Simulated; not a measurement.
# ThSiO₄: vibrational heat capacity

ThSiO₄ in the tetragonal space group I4₁/amd, a = 7.148 Å and c = 6.308 Å. The phonons behind the curve were computed with PBEsol from force constants that density-functional perturbation theory gave on 2 × 2 × 2 wavevectors (a plane-wave cutoff of 420 eV and 4 × 4 × 4 k-points).

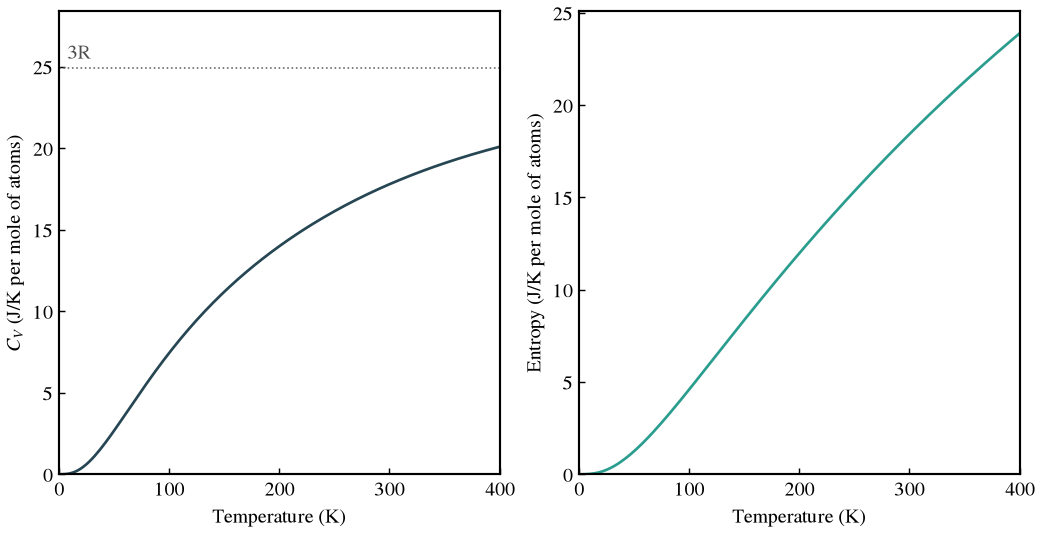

At 300 K the heat capacity is 17.8 J/K per mole of atoms, 71 % of the classical 3R = 24.9. It passes half of the classical value at 171 K. The highest phonon frequency is 1008 cm⁻¹, which corresponds to 1451 K: far below that temperature the stiffest modes are hardly excited. The vibrational entropy at 300 K is 18.3 J/K per mole of atoms. The calculation is harmonic and at constant volume, so a measured heat capacity at constant pressure lies somewhat higher at high temperature.

Measured cost: 7.9 s on 1 × NVIDIA GB200 with 16 threads of Arm Neoverse V2, shared host (DFPT phonons, PBEsol, ThSiO4, 12 atoms, k-mesh 4×4×4, cutoff 420 eV, q-mesh 2×2×2).
